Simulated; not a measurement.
# TaRu4Pt: one candidate of a structure search, part 2 of 3

The task: take a trial cell of TaRu4Pt to zero force and stress.

DFT PBE, scalar-relativistic, plane waves, PAW. Earlier steps stand in the parts before.

## Step 3: Coarse relaxation

File input.yaml:

```yaml
crystal:
  lattice:
    - [0.0, 3.42621506, 3.42621506]
    - [3.42621506, 0.0, 3.42621506]
    - [3.42621506, 3.42621506, 0.0]
  atoms:
    - { symbol: Ta, position: [0.0, 0.0, 0.0] }
    - { symbol: Ru, position: [0.86963996, 0.37678668, 0.37678668] }
    - { symbol: Ru, position: [0.37678668, 0.37678668, 0.37678668] }
    - { symbol: Ru, position: [0.37678668, 0.86963996, 0.37678668] }
    - { symbol: Ru, position: [0.37678668, 0.37678668, 0.86963996] }
    - { symbol: Pt, position: [0.5, 0.5, 0.5] }
basis:
  ecutwfc: 420
kpoints:
  mp_grid: { grid: [4, 4, 4] }
hamiltonian:
  xc: pbe
scf:
  occupations: { method: gaussian, width: 0.1 }
  lower_state_search: "off"
output:
  forces: true
  stress: true
  eigenvalues: true
relax:
  adjacent_minimum: "off"
  f_tol: 0.04
  max_steps: 70
  cell: { stress_tol: 0.4 }
```

On the command line:

```bash
$ dft run input.yaml --threads 1 --pin off --max-ram 2560MiB --backend cpu --events-out ev --progress --plain --runs-dir out
```

Output:

```text
Warning: RAYON_NUM_THREADS=1 ignored (pool sized by the plan → 1); use --threads N
Engine: dft, x86_64-unknown-linux-gnu
Pseudopotentials: kind: paw
Pseudopotential: Ta, paw, valence charge 13, recommended cutoff 420 eV (normal), Ta.paw
Pseudopotential: Ru, paw, valence charge 16, recommended cutoff 420 eV (normal), Ru.paw
Pseudopotential: Pt, paw, valence charge 18, recommended cutoff 420 eV (normal), Pt.paw
Functional definition: PBE
  parameter kappa = 0.804
  parameter beta = 0.06672455060314922
  exchange = pbe_x(kappa = kappa, mu = beta*pi^2/3)
  correlation = pbe_c(beta = beta)
Crystal: 6 atoms, lattice volume = 80.440 Å³
Basis set: ecut = 420 eV, 1591 PW (Γ), exchange–correlation on 72×72×72 points (8 copies of the dense FFT grid, shifted against one another)
Bands: 57, of which v1, the nominal top of the filled ones, is band 48 counted from 1 (47 counted from 0)
Symmetry: 24 space group operations
Space group: F-43m (ITA 216), of the structure as read, at distance tolerance 4.3e-5 Å
k-points: 8 of 64 (time reversal used)
Non-local potential: Ta, projectors of the file, l = 0: 3, l = 1: 2, l = 2: 2, l = 3: 1
Non-local potential: Ru, projectors of the file, l = 0: 3, l = 1: 2, l = 2: 2, l = 3: 1
Non-local potential: Pt, projectors of the file, l = 0: 3, l = 1: 2, l = 2: 2, l = 3: 1
PAW form: soft (Blöchl's): semilocal exchange-correlation on the pseudo side does not see the compensation charge
PAW one-centre angular grid: Ta, 590 points (default); XC on 64 Gauss nodes
PAW one-centre angular grid: Ru, 590 points (default); XC on 64 Gauss nodes
PAW one-centre angular grid: Pt, 590 points (default); XC on 64 Gauss nodes
Initial density: superposition of atomic densities (neutral atoms: chi_scale 0, normalization atom), corrected by the library's trained network
Initial wavefunctions: pseudopotential atomic-orbital guess
Functional: x = pbe(κ = 0.804, μ = 0.2195149727645171), c = pbe(β = 0.06672455060314922)
SCF iter   1: F=—  HF=-45818.243683 eV  |F-HF|=—  |Δ(HF+E_count)|=         —  Δρ=1.62e-1  dr2=2.13e1  ethr=1.77e-3  ⟨swp⟩=6.5  Hψ=2080  notcnv=0
preconditioner: auto → LDOS  [metal: Δε(μ)=0.080 eV  Ē_g=10.104 eV  σ=0.100 eV  W_gap=0.43  n_scr=26 (ndim 8)  ℏωp=28.4 eV  f_vac=0.047  D(μ)=4.10/eV (n_scr^D=26)  β→1.0]
SCF iter   2: F=—  HF=-45814.320392 eV  |F-HF|=—  |Δ(HF+E_count)|=    3.92e0  Δρ=8.68e-2  dr2=5.28e0  ethr=1.77e-3  ⟨swp⟩=4.0  Hψ=1213  notcnv=0  defer=20
SCF iter   3: F=—  HF=-45813.344765 eV  |F-HF|=—  |Δ(HF+E_count)|=   9.76e-1  Δρ=2.23e-2  dr2=5.39e-1  ethr=1.77e-3  ⟨swp⟩=3.1  Hψ=988  notcnv=0  defer=17
SCF iter   4: F=—  HF=-45813.254668 eV  |F-HF|=—  |Δ(HF+E_count)|=   9.01e-2  Δρ=9.64e-3  dr2=6.02e-2  ethr=5.67e-4  ⟨swp⟩=2.0  Hψ=708  notcnv=0  defer=17
SCF iter   5: F=—  HF=-45813.241396 eV  |F-HF|=—  |Δ(HF+E_count)|=   1.33e-2  Δρ=2.48e-3  dr2=6.80e-3  ethr=6.34e-5  ⟨swp⟩=2.0  Hψ=756  notcnv=0  defer=19
SCF iter   6: F=—  HF=-45813.240607 eV  |F-HF|=—  |Δ(HF+E_count)|=   7.89e-4  Δρ=7.91e-4  dr2=4.76e-4  ethr=7.15e-6  ⟨swp⟩=2.0  Hψ=613  notcnv=0  defer=19
SCF iter   7: F=—  HF=-45813.240637 eV  |F-HF|=—  |Δ(HF+E_count)|=   3.06e-5  Δρ=1.84e-4  dr2=3.44e-5  ethr=5.01e-7  ⟨swp⟩=2.0  Hψ=646  notcnv=0  defer=19
SCF iter   8: F=—  HF=-45813.240633 eV  |F-HF|=—  |Δ(HF+E_count)|=   4.31e-6  Δρ=3.21e-5  dr2=5.26e-7  ethr=3.62e-8  ⟨swp⟩=2.0  Hψ=742  notcnv=0  defer=19
SCF iter   9: F=-45813.240633 eV  HF=-45813.240633 eV  |F-HF|=1.33e-8  |Δ(HF+E_count)|=   4.63e-7  Δρ=7.14e-6  dr2=2.38e-8  ethr=1.05e-10  ⟨swp⟩=13.0  Hψ=2313  notcnv=0
SCF 1 converged in 9 iterations: F = -45813.240633 eV  dr2 = 2.38e-8
relax step   1: F+E_penalty+E_count = -45813.24063343 eV  Δ(F+E_penalty+E_count) = +0.000e0 eV  max|allowed force component| = 9.339e1 eV/Å  Δτ_max = 0.0000 Å  P = +693.887 GPa  Ω = 80.440 Å³  (9 SCF iters, dr2 threshold 1.00e-7 eV, accepted)
Crystal: 6 atoms, lattice volume = 86.586 Å³
Basis set: ecut = 420 eV, 1687 PW (Γ), exchange–correlation on 72×72×72 points (8 copies of the dense FFT grid, shifted against one another)
Initial density: handed on by an earlier stage of this run
Initial wavefunctions: those handed on with the density
SCF iter   1: F=—  HF=-45906.977991 eV  |F-HF|=—  |Δ(HF+E_count)|=         —  Δρ=8.69e-2  dr2=4.31e0  ethr=3.10e-3  ⟨swp⟩=8.1  Hψ=1781  notcnv=0
preconditioner: auto → LDOS  [insulator: Δε(μ)=0.222 eV  Ē_g=8.151 eV  σ=0.100 eV  W_gap=0.77  n_scr=26 (ndim 8)  ℏωp=27.4 eV  f_vac=0.046  D(μ)=3.42/eV (n_scr^D=26)  ε∞_Penn≈12.3  β→1.0]
SCF iter   2: F=—  HF=-45906.871917 eV  |F-HF|=—  |Δ(HF+E_count)|=   1.06e-1  Δρ=4.37e-2  dr2=1.80e0  ethr=3.10e-3  ⟨swp⟩=3.0  Hψ=1003  notcnv=0  defer=23
SCF iter   3: F=—  HF=-45906.390958 eV  |F-HF|=—  |Δ(HF+E_count)|=   4.81e-1  Δρ=1.05e-2  dr2=7.88e-2  ethr=1.89e-3  ⟨swp⟩=3.0  Hψ=819  notcnv=0  defer=23
SCF iter   4: F=—  HF=-45906.371929 eV  |F-HF|=—  |Δ(HF+E_count)|=   1.90e-2  Δρ=1.55e-3  dr2=1.21e-3  ethr=8.29e-5  ⟨swp⟩=2.2  Hψ=774  notcnv=0  defer=23
SCF iter   5: F=—  HF=-45906.371723 eV  |F-HF|=—  |Δ(HF+E_count)|=   2.06e-4  Δρ=3.33e-4  dr2=4.04e-5  ethr=1.28e-6  ⟨swp⟩=2.1  Hψ=793  notcnv=0  defer=23
SCF iter   6: F=—  HF=-45906.371731 eV  |F-HF|=—  |Δ(HF+E_count)|=   8.31e-6  Δρ=9.71e-5  dr2=9.12e-6  ethr=4.25e-8  ⟨swp⟩=2.0  Hψ=770  notcnv=0  defer=23
SCF iter   7: F=-45906.371731 eV  HF=-45906.371731 eV  |F-HF|=2.66e-7  |Δ(HF+E_count)|=   5.97e-7  Δρ=2.61e-5  dr2=5.27e-7  ethr=6.32e-10  ⟨swp⟩=11.2  Hψ=2298  notcnv=0
SCF 2 converged in 7 iterations: F = -45906.371731 eV  dr2 = 5.27e-7
relax step   2: F+E_penalty+E_count = -45906.37173050 eV  Δ(F+E_penalty+E_count) = -9.313e1 eV  max|allowed force component| = 2.558e1 eV/Å  Δτ_max = 0.1950 Å  P = +316.442 GPa  Ω = 86.586 Å³  energy of the carried Pulay correction = -3.634e-2 eV  (7 SCF iters, dr2 threshold 6.00e-7 eV, accepted)
Crystal: 6 atoms, lattice volume = 99.692 Å³
Basis set: ecut = 420 eV, 1917 PW (Γ), exchange–correlation on 72×72×72 points (8 copies of the dense FFT grid, shifted against one another)
iter 1 solved again at ethr=1.08e-3 eV; its pass at ethr=3.10e-3 eV (dr2=1.02e0 eV) is discarded
SCF iter   1: F=—  HF=-45930.502983 eV  |F-HF|=—  |Δ(HF+E_count)|=         —  Δρ=2.60e-2  dr2=1.02e0  ethr=1.08e-3  ⟨swp⟩=1.1  Hψ=2148  notcnv=0
preconditioner: auto → LDOS  [insulator: Δε(μ)=0.168 eV  Ē_g=7.126 eV  σ=0.100 eV  W_gap=0.73  n_scr=26 (ndim 8)  ℏωp=25.5 eV  f_vac=0.067  D(μ)=4.46/eV (n_scr^D=50)  ε∞_Penn≈13.8  β→1.0]
SCF iter   2: F=—  HF=-45930.361464 eV  |F-HF|=—  |Δ(HF+E_count)|=   1.42e-1  Δρ=1.38e-2  dr2=1.67e-1  ethr=1.07e-3  ⟨swp⟩=2.5  Hψ=948  notcnv=0  defer=3
SCF iter   3: F=—  HF=-45930.314022 eV  |F-HF|=—  |Δ(HF+E_count)|=   4.74e-2  Δρ=4.62e-3  dr2=3.90e-2  ethr=1.76e-4  ⟨swp⟩=2.0  Hψ=916  notcnv=0  defer=21
SCF iter   4: F=—  HF=-45930.307240 eV  |F-HF|=—  |Δ(HF+E_count)|=   6.78e-3  Δρ=1.90e-3  dr2=5.59e-3  ethr=4.10e-5  ⟨swp⟩=2.0  Hψ=612  notcnv=0  defer=21
SCF iter   5: F=—  HF=-45930.306307 eV  |F-HF|=—  |Δ(HF+E_count)|=   9.33e-4  Δρ=5.07e-4  dr2=3.35e-4  ethr=5.89e-6  ⟨swp⟩=2.0  Hψ=595  notcnv=0  defer=21
SCF iter   6: F=—  HF=-45930.306251 eV  |F-HF|=—  |Δ(HF+E_count)|=   5.63e-5  Δρ=1.55e-4  dr2=3.42e-5  ethr=3.52e-7  ⟨swp⟩=2.0  Hψ=636  notcnv=0  defer=21
SCF iter   7: F=—  HF=-45930.306246 eV  |F-HF|=—  |Δ(HF+E_count)|=   4.90e-6  Δρ=5.43e-5  dr2=1.09e-6  ethr=3.60e-8  ⟨swp⟩=2.0  Hψ=708  notcnv=0  defer=21
SCF iter   8: F=-45930.306247 eV  HF=-45930.306247 eV  |F-HF|=5.75e-8  |Δ(HF+E_count)|=   4.97e-7  Δρ=1.73e-5  dr2=1.10e-7  ethr=6.32e-10  ⟨swp⟩=9.9  Hψ=1997  notcnv=0
SCF 3 converged in 8 iterations: F = -45930.306247 eV  dr2 = 1.10e-7
relax step   3: F+E_penalty+E_count = -45930.30624661 eV  Δ(F+E_penalty+E_count) = -2.393e1 eV  max|allowed force component| = 1.397e1 eV/Å  Δτ_max = 0.0330 Å  P = +172.409 GPa  Ω = 99.692 Å³  energy of the carried Pulay correction = -1.056e-1 eV  (8 SCF iters, dr2 threshold 6.00e-7 eV, accepted)
[... from here on, the SCF cycles and remarks between the steps are left out ...]
relax step   4: F+E_penalty+E_count = -45944.86351043 eV  Δ(F+E_penalty+E_count) = -1.456e1 eV  max|allowed force component| = 5.715e0 eV/Å  Δτ_max = 0.0480 Å  P = +85.789 GPa  Ω = 114.113 Å³  energy of the carried Pulay correction = -1.712e-1 eV  (7 SCF iters, dr2 threshold 6.00e-7 eV, accepted)
relax step   5: F+E_penalty+E_count = -45951.38242185 eV  Δ(F+E_penalty+E_count) = -6.519e0 eV  max|allowed force component| = 2.148e0 eV/Å  Δτ_max = 0.0321 Å  P = +34.398 GPa  Ω = 129.647 Å³  energy of the carried Pulay correction = -2.321e-1 eV  (7 SCF iters, dr2 threshold 6.00e-7 eV, accepted)
relax step   6: F+E_penalty+E_count = -45953.12674260 eV  Δ(F+E_penalty+E_count) = -1.744e0 eV  max|allowed force component| = 6.235e-1 eV/Å  Δτ_max = 0.0224 Å  P = -3.656 GPa  Ω = 146.951 Å³  energy of the carried Pulay correction = -2.905e-1 eV  (7 SCF iters, dr2 threshold 6.00e-7 eV, accepted)
relax step   7: F+E_penalty+E_count = -45953.17514211 eV  Δ(F+E_penalty+E_count) = -4.840e-2 eV  max|allowed force component| = 2.267e-1 eV/Å  Δτ_max = 0.0063 Å  P = -0.241 GPa  Ω = 145.280 Å³  energy of the carried Pulay correction = -2.852e-1 eV  (5 SCF iters, dr2 threshold 6.00e-7 eV, accepted)
relax step   8: F+E_penalty+E_count = -45953.17912479 eV  Δ(F+E_penalty+E_count) = -3.983e-3 eV  max|allowed force component| = 1.953e-2 eV/Å  Δτ_max = 0.0033 Å  P = +0.170 GPa  Ω = 145.127 Å³  energy of the carried Pulay correction = -2.847e-1 eV  (5 SCF iters, dr2 threshold 6.00e-7 eV, accepted)
relax step   9: F+E_penalty+E_count = -45955.05227573 eV  Δ(F+E_penalty+E_count) = -1.873e0 eV  max|allowed force component| = 6.762e-2 eV/Å  Δτ_max = 0.0000 Å  P = +17.312 GPa  Ω = 145.127 Å³  stress off target by 1.73e1 GPa  SCF on the basis re-selected at this cell (its energy is not comparable with the rows above)  (8 SCF iters)
relax step  10: F+E_penalty+E_count = -45955.83009711 eV  Δ(F+E_penalty+E_count) = -7.778e-1 eV  max|allowed force component| = 9.330e-4 eV/Å  Δτ_max = 0.0070 Å  P = +6.298 GPa  Ω = 156.062 Å³  energy of the carried Pulay correction = -5.068e-3 eV  (7 SCF iters, dr2 threshold 6.00e-7 eV, accepted)
relax step  11: F+E_penalty+E_count = -45955.98639445 eV  Δ(F+E_penalty+E_count) = -1.563e-1 eV  max|allowed force component| = 7.311e-2 eV/Å  Δτ_max = 0.0046 Å  P = -0.671 GPa  Ω = 165.990 Å³  energy of the carried Pulay correction = -1.221e-2 eV  (7 SCF iters, dr2 threshold 6.00e-7 eV, accepted)
relax step  12: F+E_penalty+E_count = -45955.98948241 eV  Δ(F+E_penalty+E_count) = -3.088e-3 eV  max|allowed force component| = 1.469e-2 eV/Å  Δτ_max = 0.0007 Å  P = -0.068 GPa  Ω = 165.062 Å³  energy of the carried Pulay correction = -1.155e-2 eV  (5 SCF iters, dr2 threshold 6.00e-7 eV, accepted)
Basis set: ecut = 420 eV, 3215 PW (Γ), exchange–correlation on 90×90×90 points (8 copies of the dense FFT grid, shifted against one another)
iter 1 solved again at ethr=3.71e-7 eV; its pass at ethr=3.10e-3 eV (dr2=3.52e-4 eV) is discarded
SCF iter   1: F=—  HF=-45955.988013 eV  |F-HF|=—  |Δ(HF+E_count)|=         —  Δρ=4.99e-4  dr2=2.71e-5  ethr=3.71e-7  ⟨swp⟩=3.9  Hψ=2828  notcnv=0
preconditioner: auto → LDOS  [metal: Δε(μ)=0.003 eV  Ē_g=3.748 eV  σ=0.100 eV  W_gap=0.02  n_scr=50 (ndim 8)  ℏωp=19.8 eV  f_vac=0.138  D(μ)=13.97/eV (n_scr^D=168)  β→1.0]
SCF iter   2: F=—  HF=-45955.995613 eV  |F-HF|=—  |Δ(HF+E_count)|=   7.60e-3  Δρ=8.26e-5  dr2=2.02e-5  ethr=2.85e-8  ⟨swp⟩=2.6  Hψ=851  notcnv=0
SCF iter   3: F=—  HF=-45955.995628 eV  |F-HF|=—  |Δ(HF+E_count)|=   1.46e-5  Δρ=2.99e-5  dr2=1.86e-6  ethr=2.13e-8  ⟨swp⟩=2.0  Hψ=635  notcnv=0
SCF iter   4: F=—  HF=-45955.995859 eV  |F-HF|=—  |Δ(HF+E_count)|=   2.32e-4  Δρ=7.16e-6  dr2=1.62e-7  ethr=1.96e-9  ⟨swp⟩=2.0  Hψ=631  notcnv=0
SCF iter   5: F=—  HF=-45955.995859 eV  |F-HF|=—  |Δ(HF+E_count)|=   4.27e-7  Δρ=6.01e-6  dr2=7.58e-8  ethr=1.71e-10  ⟨swp⟩=2.1  Hψ=721  notcnv=0
SCF iter   6: F=-45955.995859 eV  HF=-45955.995859 eV  |F-HF|=2.09e-9  |Δ(HF+E_count)|=   3.99e-9  Δρ=8.17e-7  dr2=1.14e-9  ethr=4.04e-12  ⟨swp⟩=4.0  Hψ=1936  notcnv=0
SCF 13 converged in 6 iterations: F = -45955.995859 eV  dr2 = 1.14e-9
relax step  13: F+E_penalty+E_count = -45955.99585946 eV  Δ(F+E_penalty+E_count) = -6.377e-3 eV  max|allowed force component| = 1.496e-2 eV/Å  Δτ_max = 0.0000 Å  P = -0.109 GPa  Ω = 165.062 Å³  stress off target by 1.09e-1 GPa  SCF on the basis re-selected at this cell (its energy is not comparable with the rows above)  (6 SCF iters)
basis re-selected at this cell: Δ(F+E_penalty+E_count) = -6.377e-3 eV, ΔP = -0.041 GPa vs the last step (what re-selecting the basis moved, of the pressure what is left beyond the Pulay correction that the steps carried, after the strain that the cell walked since its last selection, with what the two solves' SCF thresholds leave and, on support functions, any second-order correction that the steps lacked; it is no measure of the basis error at this ecutwfc). The dense FFT grid was sized anew with the basis: this SCF ran on 45×45×45 points, the steps before it on 40×40×40, so part of this shift can come from that change (see relax.cell in the input reference). This SCF's stress stands 1.09e-1 GPa from its target on what of the cell is left free (relax.cell.stress_tol is 4.00e-1 GPa) and its largest allowed force component is 1.50e-2 eV/Å (relax.f_tol is 4.00e-2 eV/Å): within both
SCF converged after 6 iterations
Free energy (F): -45955.995859 eV
Harris-Foulkes:  -45955.995859 eV  (|F-HF|=2.09e-9)
Internal energy: -45955.926028 eV  (E = F + TS)
E sigma→0 (E₀):  -45955.960944 eV
Entropy (-TS):   -0.069832 eV (-11.639 meV/atom)
Fermi energy:    9.800161 eV
--- Per-component energies (eV) ---
  E_band       = -1677.039813
  E_kinetic    = 3050.075313
  E_local      = -15025.743017  (includes V_loc(G=0)·N_el)
  E_nonlocal   = 1594.709079
  E_hartree    = 5721.877157
  E_xc         = -1228.163436
  E_vxc        = -1444.077286  (∫ρ·V_xc dr)
  E_paw        = -31697.330305  (= ΣΔE_a)
  E_vpaw       = -1295.761703  (= ΣTr[D̂ρ^β])
  E_aug_tail   = -0.000411  (compensation charges beyond the density's cutoff)
  E_ewald      = -8371.350407
  E_smearing   = -0.069832  (= −TS)
  E_closure    = -0.000000  (closes the sum)
  Σ components = -45955.995859   (vs F -45955.995859, Δ=0.00e0)
--- Forces (eV/Å), atoms counted from 1 ---
  atom   1  Ta     0.00000000    -0.00000000    -0.00000000
  atom   2  Ru    -0.01495733     0.01495733     0.01495733
  atom   3  Ru    -0.01495733    -0.01495733    -0.01495733
  atom   4  Ru     0.01495733    -0.01495733     0.01495733
  atom   5  Ru     0.01495733     0.01495733    -0.01495733
  atom   6  Pt     0.00000000     0.00000000     0.00000000
  max |Σ_I F_I| component: 1.30e-16 eV/Å
--- Stress (GPa, compression-positive) ---
       -0.108740       0.000000       0.000000
        0.000000      -0.108740       0.000000
        0.000000      -0.000000      -0.108740
  P = ⅓ Tr σ = -0.1087 GPa (-1.087 kbar)
--- Band table (eV; the first three rows and the last of 8) ---
  k-point 0: bands = ["-89.5101", "-62.9814", "-62.7550", "-62.7550", "-62.7550", "-59.7873", "-43.7873", "-43.7873", "-43.7873", "-34.1189", "-33.2105", "-33.2105", "-33.2105", "-32.8013", "-32.8013", "-32.5367", "-32.5367", "-32.5367", "-32.3668", "-32.3668", "-32.3668", "-26.0880", "-26.0880", "-26.0880", "2.8730", "4.5769", "4.5769", "4.8523", "4.8523", "4.8523", "5.2588", "5.7191", "5.7191", "5.7191", "7.2812", "7.2812", "7.2812", "8.0228", "8.0228", "9.0049", "9.0049", "9.0049", "9.7249", "9.7249", "9.7249", "9.7990", "9.9533", "9.9533", "10.2353", "10.2353", "10.9425", "10.9425", "10.9425", "11.2037", "11.2037", "11.2037", "12.5432"]
  k-point 1: bands = ["-89.5101", "-62.9819", "-62.7550", "-62.7550", "-62.7544", "-59.7873", "-43.7879", "-43.7873", "-43.7873", "-34.1053", "-33.2226", "-33.2120", "-33.2120", "-32.8002", "-32.8002", "-32.5386", "-32.5350", "-32.5350", "-32.3682", "-32.3682", "-32.3668", "-26.0880", "-26.0880", "-26.0880", "2.9632", "4.5828", "4.5945", "4.5945", "4.8292", "4.8292", "5.5342", "5.9580", "5.9580", "6.2739", "7.2134", "7.2930", "7.2930", "7.8231", "7.8231", "8.3442", "8.9361", "8.9361", "9.3416", "9.5179", "9.5179", "9.7127", "9.8587", "9.8587", "10.1492", "10.1492", "10.8324", "10.8324", "10.9446", "10.9791", "11.3684", "11.3684", "11.7538"]
  k-point 2: bands = ["-89.5101", "-62.9825", "-62.7550", "-62.7550", "-62.7538", "-59.7873", "-43.7885", "-43.7873", "-43.7873", "-34.0912", "-33.2350", "-33.2135", "-33.2135", "-32.7992", "-32.7992", "-32.5404", "-32.5333", "-32.5333", "-32.3695", "-32.3695", "-32.3668", "-26.0881", "-26.0880", "-26.0880", "3.0418", "4.4587", "4.5982", "4.5982", "4.8279", "4.8279", "6.0370", "6.3161", "6.3161", "6.7165", "7.1595", "7.1595", "7.2046", "7.4691", "7.6024", "7.6024", "8.8545", "8.9965", "8.9965", "9.2356", "9.2356", "9.6110", "9.6110", "9.7006", "10.2099", "10.2099", "10.5392", "10.9466", "11.0185", "11.0185", "11.3737", "11.3737", "11.6307"]
  k-point 7: bands = ["-89.5101", "-62.9829", "-62.7550", "-62.7550", "-62.7534", "-59.7873", "-43.7890", "-43.7872", "-43.7872", "-34.0817", "-33.2391", "-33.2172", "-33.2162", "-32.7989", "-32.7979", "-32.5451", "-32.5315", "-32.5295", "-32.3699", "-32.3694", "-32.3684", "-26.0881", "-26.0880", "-26.0880", "3.0969", "4.2232", "4.4413", "4.6325", "4.9780", "5.2646", "6.3233", "6.4054", "6.4383", "6.6053", "6.9018", "7.0889", "7.3243", "7.6076", "7.6939", "8.0128", "8.3029", "8.7082", "8.7795", "9.2377", "9.4159", "9.4950", "9.4986", "9.5852", "9.7885", "10.1941", "10.5487", "10.6069", "10.7805", "10.9181", "11.1922", "11.2323", "11.7580"]
--- Relaxed structure (11 steps of the walk, 11 accepted, 2 SCFs on fresh bases) ---
  F+E_penalty+E_count = -45955.99585946 eV   max|allowed force component| = 1.496e-2 eV/Å   (the final SCF, on the basis selected at the relaxed cell)
  cell:  # Å, volume = 165.0616 Å³
    - [1.593882559445464e-33, 4.353835952803358, 4.353835952803358]
    - [4.353835952803358, 1.3481088233836112e-32, 4.353835952803358]
    - [4.353835952803358, 4.353835952803358, 8.519517166114519e-33]
  atoms:
    - { symbol: Ta, position: [3.5599850642364643e-19, -2.452434155362879e-18, 9.836106881186574e-19] }
    - { symbol: Ru, position: [0.9587002935578786, 0.34709990214737396, 0.34709990214737396] }
    - { symbol: Ru, position: [0.34709990214737396, 0.34709990214737396, 0.34709990214737396] }
    - { symbol: Ru, position: [0.34709990214737396, 0.9587002935578786, 0.34709990214737396] }
    - { symbol: Ru, position: [0.34709990214737396, 0.34709990214737396, 0.9587002935578786] }
    - { symbol: Pt, position: [0.5, 0.5, 0.5] }
```

Wall time 48 s (1 thread of Intel Xeon Platinum 8375C at 2.90GHz (Ice Lake), shared host); peak memory 0.52 GiB.

Relaxation path:

```
step  E - E(step 1) (eV/cell)  largest force component (eV/Å)  pressure (GPa)  volume (Å³)
   1                   0.0000                         93.3923          693.89        80.44
   2                 -93.1311                         25.5784          316.44        86.59
   3                -117.0656                         13.9688          172.41        99.69
   4                -131.6229                          5.7146           85.79       114.11
   5                -138.1418                          2.1476           34.40       129.65
   6                -139.8861                          0.6235           -3.66       146.95
   7                -139.9345                          0.2267           -0.24       145.28
   8                -139.9385                          0.0195            0.17       145.13
   9                -141.8116                          0.0676           17.31       145.13
  10                -142.5895                          0.0009            6.30       156.06
  11                -142.7458                          0.0731           -0.67       165.99
  12                -142.7488                          0.0147           -0.07       165.06
  13                -142.7552                          0.0150           -0.11       165.06
```

Step 1 is the start. Steps 9, 13 each repeat the geometry before them on a plane-wave basis chosen anew, so the energy can jump there without any move.

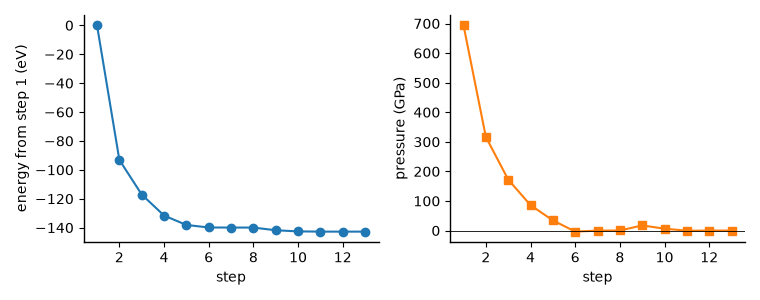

Energy and pressure along the relaxation.

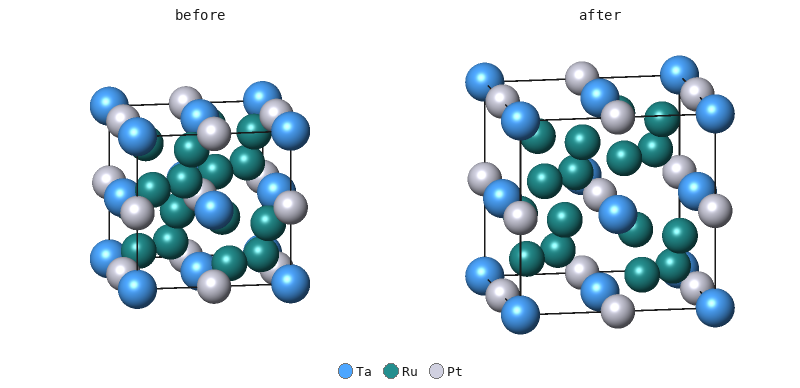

Before and after, at one scale.

Lengths and angles in the start's conventional setting:

|  | before | after | change |
| --- | --- | --- | --- |
| a (Å) | 6.852 | 8.708 | +27.1 % |
| b (Å) | 6.852 | 8.708 | +27.1 % |
| c (Å) | 6.852 | 8.708 | +27.1 % |
| volume (Å³/atom) | 13.41 | 27.51 | +105.2 % |
| shortest distance (Å) | 1.462 | 2.306 | +57.7 % |
| space group (0.01 Å) | F-43m | F-43m | same |

The run keeps the 24 symmetry operations of the start, so it could not have lowered the symmetry.

[end of part 2 of 3]
